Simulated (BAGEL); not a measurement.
**CH2S (methanethial): PBE0/def2-TZVPP (density fitting with cc-pvqz-jkfit)**

What is the energy change on altering one bond length of CH2S (methanethial) at PBE0/def2-TZVPP (density fitting with cc-pvqz-jkfit)? 

The results are computed with BAGEL 1.2.2.

**Measured values to compare with.**

From NIST CCCBDB, for the gas: dipole moment 1.65 D.

The results are compared with them further down.

### 1 Starting point

CH2S has 4 atoms, charge 0, and is taken as a singlet. SMILES: `C=S`. The shape is that of a PBE0-D4/def2-TZVP optimisation.

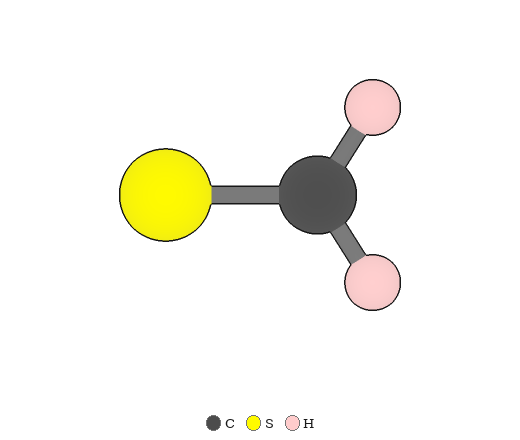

Viewed from a chosen angle; carbon dark grey, sulfur yellow, hydrogen pink.

### 2 A single-point energy at PBE0/def2-TZVPP (density fitting with cc-pvqz-jkfit)

The input, input.json:

```json
{ "bagel": [

{
  "title": "molecule",
  "basis": "tzvpp",
  "df_basis": "cc-pvqz-jkfit",
  "angstrom": true,
  "geometry": [
    { "atom": "C", "xyz": [      -0.096100,      -0.033540,      -0.040190 ] },
    { "atom": "S", "xyz": [       1.308390,       0.456540,       0.547110 ] },
    { "atom": "H", "xyz": [      -0.972060,      -0.177290,       0.593080 ] },
    { "atom": "H", "xyz": [      -0.240220,      -0.245710,      -1.100000 ] }
  ]
},

{ "title": "ks", "xc_func": "pbe0" },

{ "title": "print", "file": "orbitals.molden", "orbitals": true }

]}
```

Command:

```bash
$ BAGEL_NUM_THREADS=1 BAGEL input.json > input.out
```

The program printed:

```text
* using 1 threads per process

  ===============================================================
  ===============================================================

  *** Geometry ***

  { "atom" : "C", "xyz" : [     -0.181603,     -0.063381,     -0.075948 ] },
  { "atom" : "S", "xyz" : [      2.472499,      0.862736,      1.033888 ] },
  { "atom" : "H", "xyz" : [     -1.836927,     -0.335030,      1.120759 ] },
  { "atom" : "H", "xyz" : [     -0.453950,     -0.464325,     -2.078699 ] },

  Number of auxiliary basis functions:      356

  Since a DF basis is specified, we compute 2- and 3-index integrals:
    o Being stored without compression. Storage requirement is 0.029 GB

  Number of basis functions:      101
  Number of electrons      :       24

    * METHOD: MOLECULE                             0.11

  *** Kohn-Sham DFT ***

    * Removing 5371 points whose weight is below 1.00e-10
    * Grid points: 54253

  === Nuclear Repulsion ===
    45.0283018810

       - DIIS with orbital gradients will be used.

  === KS iteration (pbe0 / tzvpp) ===
      0       -332.37073392          0.33897648           0.18
      1       -281.63970162          0.22740500           0.17
      2       -302.38468291          0.37721176           0.17
      3       -399.75853171          0.22218294           0.17
      4       -417.82232221          0.17687525           0.18
      5       -421.71785603          0.19756318           0.16
      6       -422.45602025          0.19995937           0.15
      7       -421.41930002          0.16553026           0.15
      8       -436.75336809          0.04125922           0.16
      9       -437.11539410          0.02617118           0.15
     10       -437.28698718          0.00602997           0.15
     11       -437.29783273          0.00079713           0.15
     12       -437.29810028          0.00011050           0.16
     13       -437.29810273          0.00004944           0.15
     14       -437.29810353          0.00000686           0.15
     15       -437.29810354          0.00000116           0.16
     16       -437.29810354          0.00000012           0.15
     17       -437.29810354          0.00000009           0.16
     18       -437.29810354          0.00000001           0.16
     19       -437.29810354          0.00000000           0.16
    * SCF iteration converged.

    * Permanent dipole moment:
           (    0.597029,     0.208315,     0.249649) a.u.

    * METHOD: KS                                   3.42

    * METHOD: PRINT                                0.02

  ===============================================================
```

Run time: 3.9 s. Hardware: 1 thread of Arm Neoverse V2, shared host; peak memory 0.28 GiB.

### 3 The distorted shape

The input, calc.json:

```json
{ "bagel": [

{
  "title": "molecule",
  "basis": "tzvpp",
  "df_basis": "cc-pvqz-jkfit",
  "angstrom": "true",
  "geometry": [
    { "atom": "C", "xyz": [      -0.074478,      -0.001708,       0.118814 ] },
    { "atom": "S", "xyz": [       1.330012,       0.488372,       0.706114 ] },
    { "atom": "H", "xyz": [      -0.950438,      -0.145458,       0.752084 ] },
    { "atom": "H", "xyz": [      -0.240220,      -0.245710,      -1.100000 ] }
  ]
},

{ "title": "ks", "xc_func": "pbe0" },

{ "title": "print", "file": "orbitals.molden", "orbitals": "true" }

]}
```

Command:

```bash
$ BAGEL_NUM_THREADS=1 BAGEL calc.json > calc.out
```

The program printed:

```text
* using 1 threads per process

  ===============================================================
  ===============================================================

  *** Geometry ***

  { "atom" : "C", "xyz" : [     -0.140743,     -0.003228,      0.224526 ] },
  { "atom" : "S", "xyz" : [      2.513358,      0.922889,      1.334362 ] },
  { "atom" : "H", "xyz" : [     -1.796068,     -0.274876,      1.421233 ] },
  { "atom" : "H", "xyz" : [     -0.453950,     -0.464325,     -2.078699 ] },

  Number of auxiliary basis functions:      356

  Since a DF basis is specified, we compute 2- and 3-index integrals:
    o Being stored without compression. Storage requirement is 0.029 GB

  Number of basis functions:      101
  Number of electrons      :       24

    * METHOD: MOLECULE                             0.11

  *** Kohn-Sham DFT ***

    * Removing 5189 points whose weight is below 1.00e-10
    * Grid points: 54435

  === Nuclear Repulsion ===
    44.4339154606

       - DIIS with orbital gradients will be used.

  === KS iteration (pbe0 / tzvpp) ===
      0       -332.97609671          0.33632473           0.16
      1       -282.41350743          0.21922598           0.15
      2       -302.56443427          0.37662899           0.15
      3       -398.19268016          0.22618071           0.15
      4       -415.42694391          0.18198699           0.15
      5       -419.45837713          0.19561742           0.15
      6       -419.90451126          0.19649902           0.15
      7       -420.93856000          0.16751161           0.15
      8       -436.40684753          0.04972018           0.15
      9       -437.03226232          0.02984051           0.15
     10       -437.26986106          0.00739435           0.15
     11       -437.28528922          0.00111354           0.15
     12       -437.28588226          0.00011556           0.15
     13       -437.28588496          0.00006246           0.15
     14       -437.28588625          0.00000929           0.15
     15       -437.28588628          0.00000187           0.15
     16       -437.28588628          0.00000024           0.15
     17       -437.28588628          0.00000015           0.15
     18       -437.28588628          0.00000003           0.15
     19       -437.28588628          0.00000000           0.15
    * SCF iteration converged.

    * Permanent dipole moment:
           (    0.565867,     0.192785,     0.207849) a.u.

    * METHOD: KS                                   3.18

    * METHOD: PRINT                                0.02

  ===============================================================
```

Run time: 3.6 s. Hardware: 1 thread of Arm Neoverse V2, shared host; peak memory 0.28 GiB.

### 4 Results

At PBE0/def2-TZVPP (density fitting with cc-pvqz-jkfit):

| quantity | value |
| --- | --- |
| first shape: total energy | -437.29810 Eh |
| first shape: dipole moment | 1.73 D |
| first shape: HOMO energy | -6.69 eV |
| first shape: LUMO energy | -2.53 eV |
| first shape: HOMO–LUMO gap | 4.16 eV |
| distorted shape: total energy | -437.28589 Eh |
| distorted shape: dipole moment | 1.61 D |
| distorted shape: HOMO energy | -6.70 eV |
| distorted shape: LUMO energy | -2.53 eV |
| distorted shape: HOMO–LUMO gap | 4.17 eV |
| energy change with the C1–H4 bond stretched from 1.090 to 1.254 Å | 0.332 eV |

**Reading.** With the C1–H4 bond stretched from 1.090 to 1.254 Å the energy rises by 0.33 eV (7.7 kcal/mol). The measured dipole moment is 1.65 D (NIST CCCBDB); the computed value is 0.08 D (5 %) too high.
